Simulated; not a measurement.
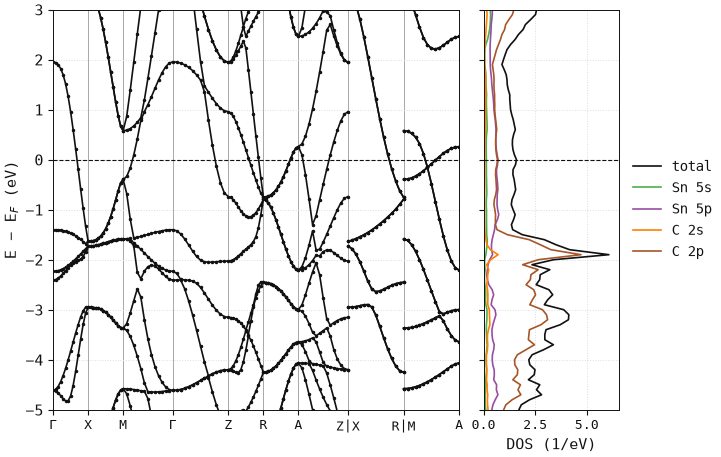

Band structure and density of states. Energies are counted from the Fermi level. The partial curves are projected on Löwdin-orthogonalised atomic shells.

System: SnC2, space group P4/mbm (No. 127), 6 atoms in the cell; a = 5.35 Å, b = 5.35 Å, c = 3.37 Å, α = 90.00°, β = 90.00°, γ = 90.00°.

DFT PBE, scalar-relativistic, plane waves, PAW, no spin polarisation, 8×8×12 k mesh, 420 eV cutoff.

Q: Is there a gap at the Fermi level?

A: A metal: 3 bands cross the Fermi level along this path.

Q: Where is the tallest peak in the window, and which states make it?

A: The tallest peak in the window is at −1.9 eV; by projected weight it is C 2p (80 %).

Q: What is the density of states at the Fermi level?

A: The density of states at the Fermi level is about 1.5 per eV and cell (mean within 0.25 eV), or 0.25 per atom.

Q: Which levels at Γ lie nearest to the Fermi level?

A: At Γ the nearest levels lie 1.40 eV below and 1.95 eV above the Fermi level.

The structure is an invented one, so it need not be a known or stable phase.

Time and hardware: the PBE single point behind this (6 atoms in its input) took 2.8 min (wall time) on one thread of Arm Neoverse N1, with a peak memory of 0.61 GiB. Command: `dft run input.yaml --threads 1 --pin off --max-ram 2560MiB --backend cpu --events-out ev --progress --plain --runs-dir out`. The host was shared, and the program was a development build.
